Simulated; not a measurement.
# BAs: band gap by functional

BAs, cubic, space group F4̄3m (No. 216), a = 4.777 Å. Every run used the same cell, in the unnamed code. The run uses the measured cell.

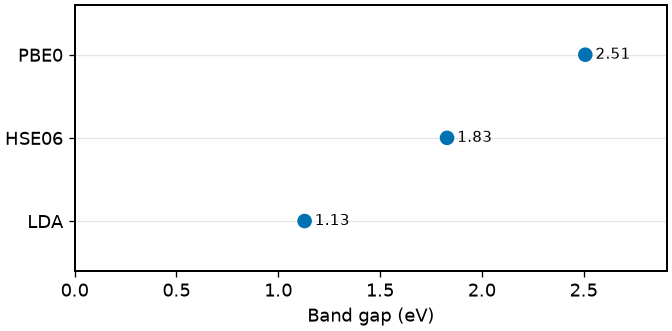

LDA gives the smallest gap, 1.13 eV, and PBE0 the largest, 2.51 eV. All place the valence top at Γ and the conduction bottom between Γ and X. None of the runs has spin–orbit coupling, which would lower the gaps somewhat.

Unless a measurement is named, the values are calculated.

Wall times in the study that this comes from, which may hold more runs than are used here (unnamed code, LDA, BAs, 2 atoms, cutoff 420 eV), all on 4 threads of Arm Neoverse V1, shared host:

| run | k-mesh | dense mesh | runs | wall time |
| --- | --- | --- | --- | --- |
| SCF | 6×6×6 | – | 1 | 0.37 s |
| SCF | 10×10×10 | – | 1 | 0.71 s |
| SCF, dense-mesh levels and bands, from a saved state | 10×10×10 | 16×16×16 | 1 | 1.8 s |
| SCF and states at listed k-points, from a saved state | 10×10×10 | – | 3 | 0.82 to 1.4 s each |
